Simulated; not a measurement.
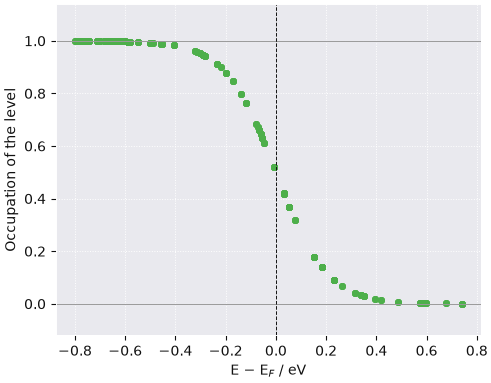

Occupations of the one-electron levels of the k mesh against their energy, from a run on CaNi$_{2}$, space group Fd-3m (No. 227), 6 atoms in the cell, with the program.

Name the smearing function and its width.

Answer. Fermi-Dirac smearing with a width of 0.1 eV. The occupations stay between 0 and 1 and have long exponential tails; the slope at the Fermi level is 1/(4 × width).

The run behind this (6 atoms in its input) took 3.8 min (wall time) on one thread of Arm Neoverse V1. The host was shared, so the time is rough. The program was a development build.
